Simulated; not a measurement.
# Band structure of TiB₂, by element

TiB₂ in the hexagonal space group P6/mmm, with a = 3.029 Å and c = 3.228 Å. Calculated with the LDA functional (a plane-wave cutoff of 420 eV and 18 × 18 × 12 k-points). The size of the dots shows how much of each state lies on each element, as shares of the weight projected on atoms.

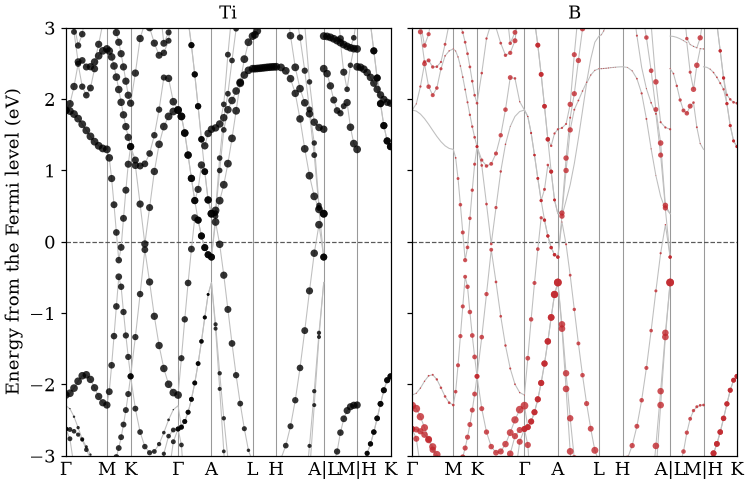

Within 0.3 eV of the Fermi level the states on these lines have 83 % of their weight on Ti and 17 % on B.

Cost of the run (SCF, bands and DOS, LDA, TiB2, 3 atoms, k-mesh 18×18×12, cutoff 420 eV, dense mesh 24×24×20): 9.6 s of wall time on 2 threads of AMD EPYC 7R43 (Zen 3), shared host.
